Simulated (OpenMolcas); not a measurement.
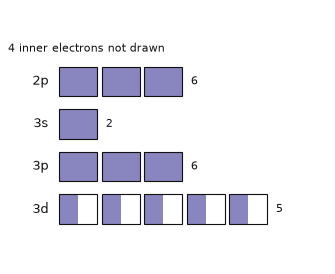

The outer shells of the leading configuration of the lowest level: a box for each of the 2l + 1 orbitals, shaded by the share of the shell that is filled, with the electron count at the right.

# Multiconfigurational calculation for Co⁴⁺ (part 1 of 2)

- system: Co⁴⁺, among 6 point charges of −2 e at 1.72 Å, tetragonal octahedron (D4h), axial distortion 1.06, whose field is part of the energies.
- method: state-averaged CASSCF, active space 5 electrons in the shell 3d, basis ANO-RCC-VDZP, DKH2 scalar Hamiltonian, spin-orbit coupling by RASSI with atomic mean-field integrals (OpenMolcas)

### Input file
```
&GATEWAY
Coord
1

Co 0.0 0.0 0.0
Basis=ANO-RCC-VDZP
Group=XYZ
NoMove
AngMom=0.0 0.0 0.0
AMFI
XField
3 Angstrom 0
1.720000 0.000000 0.000000 -2.000000
0.000000 1.720000 0.000000 -2.000000
0.000000 0.000000 1.823200 -2.000000
&SEWARD
&RASSCF
FileOrb=start.orb
Symmetry=1
Spin=6
nActEl=5 0 0
Inactive=3 6
Ras2=5 0
CIRoot=1 1 1
SDav=1
CIMx=300
Iter=120 100
PrWF=0.3
OrbListing=Nothing
MaxOrb=0
>>> COPY $Project.JobIph JOB001
&RASSCF
FileOrb=start.orb
Symmetry=1
Spin=4
nActEl=5 0 0
Inactive=3 6
Ras2=5 0
CIRoot=24 24 1
SDav=24
CIMx=300
Iter=120 100
PrWF=0.3
OrbListing=Nothing
MaxOrb=0
>>> COPY $Project.JobIph JOB002
&RASSCF
FileOrb=start.orb
Symmetry=1
Spin=2
nActEl=5 0 0
Inactive=3 6
Ras2=5 0
CIRoot=75 75 1
SDav=75
CIMx=300
Iter=120 100
PrWF=0.3
OrbListing=Nothing
MaxOrb=0
>>> COPY $Project.JobIph JOB003
&RASSI
NrOfJobIphs=3 1 24 75
1
1 2 3 4 5 6 7 8 9 10 11 12 13 14 15 16 17 18 19 20 21 22 23 24
1 2 3 4 5 6 7 8 9 10 11 12 13 14 15 16 17 18 19 20 21 22 23 24 25 26 27
28 29 30 31 32 33 34 35 36 37 38 39 40 41 42 43 44 45 46 47 48 49 50 51
52 53 54 55 56 57 58 59 60 61 62 63 64 65 66 67 68 69 70 71 72 73 74 75
IphNames
JOB001
JOB002
JOB003
EJob
SpinOrbit
DIPRint=1.0
SOCoupling=1000.0
Subsets=2
Property=9
'ANGMOM' 1 'ANGMOM' 2 'ANGMOM' 3 'MLTPL  1' 1 'MLTPL  1' 2 'MLTPL  1' 3
'AMFI' 1 'AMFI' 2 'AMFI' 3
SOProperty=3
'ANGMOM' 1 'ANGMOM' 2 'ANGMOM' 3
```

The file start.orb holds starting orbitals from an earlier step. A driver script formed the levels outside the program, from RASSI's spin-orbit matrix and the active-space energies, averaged over the components of each term or state.

Hardware: 1 CPU thread, shared host.

### The program's output (extracts)
```
--- SEWARD ---
Basis set label: CO.ANO-RCC...5S4P2D1F.

      Electronic valence basis set:
      ------------------
      Associated Effective Charge  27.000000 au
      Associated Actual Charge     27.000000 au
      Nuclear Model: Point charge

      Shell  nPrim  nBasis  Cartesian Spherical Contaminant
         s      21       5        X
         p      15       4        X
         d      10       2                 X
         f       6       1                 X
                  Relativistic Douglas-Kroll-Hess integrals:
                    - DKH order of Hamiltonian: 2
                    - DKH order of Properties : 0
                  Atomic mean-field integrals
--- RASSCF ---
Wave function specifications:
      -----------------------------

      Number of closed shell electrons          18
      Number of electrons in active shells       5
      Max number of holes in RAS1 space          0
      Max nr of electrons in RAS3 space          0
      Number of inactive orbitals                9
      Number of active orbitals                  5
      Number of secondary orbitals              20
      Spin quantum number                      2.5
      State symmetry                             1
Orbital specifications:
      -----------------------

      Symmetry species                           1   2
                                                ag  au
      Frozen orbitals                            0   0
      Inactive orbitals                          3   6
      Active orbitals                            5   0
      RAS1 orbitals                              0   0
      RAS2 orbitals                              5   0
      RAS3 orbitals                              0   0
      Secondary orbitals                         7  13
      Deleted orbitals                           0   0
      Number of basis functions                 15  19
      Number of CSFs                             1
      Number of root(s) required                 1
      Iter CI   SX   CI       RASSCF       Energy    max ROT     max BLB   max BLB  Level Ln srch  Step   QN
          iter iter root      energy       change     param      element    value   shift minimum  type update
 Nr of preliminary CI iterations:   1
      Total energies have been shifted. Add                -1000.00 au
        1   1    7    1  -401.77671633    0.00E+00  -2.27E-01*   5  11 2 -7.24E-01*  0.10   0.00    SX    NO
        2   1    7    1  -402.50155494   -7.25E-01*  2.47E-02    6  12 2  3.10E-01*  0.57   0.00    SX    NO
        3   1    6    1  -402.52689984   -2.53E-02* -1.21E-02    8  15 1  2.93E-02*  0.48   0.00    SX    NO
        4   1    6    1  -402.52830446   -1.40E-03*  1.45E-03    6  12 2  1.81E-02*  0.51   0.00    SX    NO
        5   1    6    1  -402.52839738   -9.29E-05* -6.48E-04    8  15 1  1.82E-03*  0.50   0.85    QN   YES
        6   1    5    1  -402.52840389   -6.50E-06* -9.12E-05    6  12 2  2.12E-04*  0.50   1.09    QN   YES
        7   1    3    1  -402.52840399   -1.01E-07* -4.85E-06    6  12 2  3.04E-05   0.50   1.05    QN   YES
        8   1    3    1  -402.52840399   -6.06E-10  -7.68E-07    6   9 2 -3.00E-06   0.50   1.06    QN   YES
      Convergence after  8 iterations
        9   1    3    1  -402.52840399   -6.59E-12  -7.68E-07    4  10 2 -3.86E-07   0.50   1.06    QN   YES
      Natural orbitals and occupation numbers for root  1
      sym 1:   1.000000   1.000000   1.000000   1.000000   1.000000
::    RASSCF root number  1 Total energy:  -1402.52840399
--- RASSCF ---
Wave function specifications:
      -----------------------------

      Number of closed shell electrons          18
      Number of electrons in active shells       5
      Max number of holes in RAS1 space          0
      Max nr of electrons in RAS3 space          0
      Number of inactive orbitals                9
      Number of active orbitals                  5
      Number of secondary orbitals              20
      Spin quantum number                      1.5
      State symmetry                             1
Orbital specifications:
      -----------------------

      Symmetry species                           1   2
                                                ag  au
      Frozen orbitals                            0   0
      Inactive orbitals                          3   6
      Active orbitals                            5   0
      RAS1 orbitals                              0   0
      RAS2 orbitals                              5   0
      RAS3 orbitals                              0   0
      Secondary orbitals                         7  13
      Deleted orbitals                           0   0
      Number of basis functions                 15  19
      Number of CSFs                            24
      Number of root(s) required                24
      Iter CI   SX   CI       RASSCF       Energy    max ROT     max BLB   max BLB  Level Ln srch  Step   QN
          iter iter root      energy       change     param      element    value   shift minimum  type update
 Nr of preliminary CI iterations:   1
      Total energies have been shifted. Add                -1000.00 au
        1   1    5    0  -402.28303462    0.00E+00  -1.16E-02    4  11 1 -2.53E-02*  0.50   0.00    SX    NO
        2   1    6    0  -402.28435155   -1.32E-03*  1.34E-03    5  10 2 -1.68E-02*  0.47   0.00    SX    NO
        3   1    6    0  -402.28443214   -8.06E-05* -7.87E-04    4  11 1 -1.71E-03*  0.48   0.00    SX    NO
        4   1    5    0  -402.28443755   -5.40E-06* -9.75E-05    6  11 2 -1.10E-03*  0.48   0.00    SX    NO
        5   1    5    0  -402.28443792   -3.76E-07* -4.51E-05    4  11 1 -1.22E-04*  0.48   0.84    QN   YES
        6   1    4    0  -402.28443795   -2.89E-08*  6.71E-06    4  11 1 -1.34E-05   0.48   1.09    QN   YES
        7   1    3    0  -402.28443795   -4.68E-10  -5.15E-07    6  11 2 -2.16E-06   0.48   1.06    QN   YES
      Convergence after  7 iterations
        8   1    3    0  -402.28443795   -2.27E-12  -5.15E-07    8  15 1  1.28E-07   0.48   1.06    QN   YES
      Natural orbitals and occupation numbers for root  1
      sym 1:   1.727248   1.000000   1.000000   1.000000   0.272752
      Natural orbitals and occupation numbers for root  2
      sym 1:   1.081801   0.894515   1.031127   1.588570   0.403987
      Natural orbitals and occupation numbers for root  3
      sym 1:   0.403987   1.588570   1.031127   1.081801   0.894515
::    RASSCF root number  1 Total energy:  -1402.34386185
::    RASSCF root number  2 Total energy:  -1402.34345439
::    RASSCF root number  3 Total energy:  -1402.34345439
::    RASSCF root number  4 Total energy:  -1402.33799820
::    RASSCF root number  5 Total energy:  -1402.33799820
::    RASSCF root number  6 Total energy:  -1402.33664155
::    RASSCF root number  7 Total energy:  -1402.33623668
::    RASSCF root number  8 Total energy:  -1402.33589443
::    RASSCF root number  9 Total energy:  -1402.33505691
::    RASSCF root number 10 Total energy:  -1402.30127404
::    RASSCF root number 11 Total energy:  -1402.30127404
::    RASSCF root number 12 Total energy:  -1402.29719097
::    RASSCF root number 13 Total energy:  -1402.29073487
::    RASSCF root number 14 Total energy:  -1402.29059841
::    RASSCF root number 15 Total energy:  -1402.29059841
::    RASSCF root number 16 Total energy:  -1402.28991227
::    RASSCF root number 17 Total energy:  -1402.28790073
::    RASSCF root number 18 Total energy:  -1402.20721223
::    RASSCF root number 19 Total energy:  -1402.20704250
::    RASSCF root number 20 Total energy:  -1402.20704250
::    RASSCF root number 21 Total energy:  -1402.20475460
::    RASSCF root number 22 Total energy:  -1402.20115864
::    RASSCF root number 23 Total energy:  -1402.19961001
::    RASSCF root number 24 Total energy:  -1402.19961001
--- RASSCF ---
Wave function specifications:
      -----------------------------

      Number of closed shell electrons          18
      Number of electrons in active shells       5
      Max number of holes in RAS1 space          0
      Max nr of electrons in RAS3 space          0
      Number of inactive orbitals                9
      Number of active orbitals                  5
      Number of secondary orbitals              20
      Spin quantum number                      0.5
      State symmetry                             1
Orbital specifications:
      -----------------------

      Symmetry species                           1   2
                                                ag  au
      Frozen orbitals                            0   0
      Inactive orbitals                          3   6
      Active orbitals                            5   0
      RAS1 orbitals                              0   0
      RAS2 orbitals                              5   0
      RAS3 orbitals                              0   0
      Secondary orbitals                         7  13
      Deleted orbitals                           0   0
      Number of basis functions                 15  19
      Number of CSFs                            75
      Number of root(s) required                75
      Iter CI   SX   CI       RASSCF       Energy    max ROT     max BLB   max BLB  Level Ln srch  Step   QN
          iter iter root      energy       change     param      element    value   shift minimum  type update
 Nr of preliminary CI iterations:   1
      Total energies have been shifted. Add                -1000.00 au
        1   1    5    0  -402.13890681    0.00E+00   5.81E-03    5  12 1 -1.25E-02*  0.47   0.00    SX    NO
        2   1    6    0  -402.13938858   -4.82E-04*  8.30E-04    5  10 2 -1.04E-02*  0.46   0.00    SX    NO
        3   1    6    0  -402.13941935   -3.08E-05* -4.09E-04    5  12 1 -8.81E-04*  0.46   0.00    SX    NO
        4   1    5    0  -402.13942151   -2.16E-06* -5.67E-05    6  11 2 -7.08E-04*  0.46   0.00    SX    NO
        5   1    5    0  -402.13942167   -1.60E-07* -2.40E-05    4  12 2  9.33E-05   0.46   0.82    QN   YES
        6   1    4    0  -402.13942169   -1.32E-08* -3.84E-06    6  11 2 -8.43E-06   0.46   1.08    QN   YES
        7   1    3    0  -402.13942169   -2.09E-10   1.05E-06    5  10 2 -1.95E-06   0.46   1.10    QN   YES
      Convergence after  7 iterations
        8   1    3    0  -402.13942169   -3.64E-12   1.05E-06    4  10 1 -1.37E-07   0.46   1.10    QN   YES
      Natural orbitals and occupation numbers for root  1
      sym 1:   0.395322   1.529319   1.529319   1.078306   0.467734
      Natural orbitals and occupation numbers for root  2
      sym 1:   1.104320   1.461424   0.565274   1.474415   0.394568
      Natural orbitals and occupation numbers for root  3
      sym 1:   0.394568   1.461424   1.104320   1.474415   0.565274
::    RASSCF root number  1 Total energy:  -1402.26492860
::    RASSCF root number  2 Total energy:  -1402.26352626
::    RASSCF root number  3 Total energy:  -1402.26352626
::    RASSCF root number  4 Total energy:  -1402.26015363
::    RASSCF root number  5 Total energy:  -1402.25905875
::    RASSCF root number  6 Total energy:  -1402.25841018
::    RASSCF root number  7 Total energy:  -1402.25841018
::    RASSCF root number  8 Total energy:  -1402.25772273
::    RASSCF root number  9 Total energy:  -1402.25723011
::    RASSCF root number 10 Total energy:  -1402.25723011
::    RASSCF root number 11 Total energy:  -1402.25609932
::    RASSCF root number 12 Total energy:  -1402.25594767
::    RASSCF root number 13 Total energy:  -1402.25366455
::    RASSCF root number 14 Total energy:  -1402.23157555
::    RASSCF root number 15 Total energy:  -1402.22927681
::    RASSCF root number 16 Total energy:  -1402.22927681
::    RASSCF root number 17 Total energy:  -1402.22220123
::    RASSCF root number 18 Total energy:  -1402.22149765
::    RASSCF root number 19 Total energy:  -1402.21347203
::    RASSCF root number 20 Total energy:  -1402.21347203
::    RASSCF root number 21 Total energy:  -1402.21216155
::    RASSCF root number 22 Total energy:  -1402.20729864
::    RASSCF root number 23 Total energy:  -1402.20729864
::    RASSCF root number 24 Total energy:  -1402.20712936
::    RASSCF root number 25 Total energy:  -1402.20170489
::    RASSCF root number 26 Total energy:  -1402.19538060
::    RASSCF root number 27 Total energy:  -1402.19538060
::    RASSCF root number 28 Total energy:  -1402.19520194
::    RASSCF root number 29 Total energy:  -1402.19306779
::    RASSCF root number 30 Total energy:  -1402.18988054
```

(Continued in part 2.) Outcome of the run: converged.

Timing: the OpenMolcas run behind this took 15 s of wall time on one thread (processor not recorded).
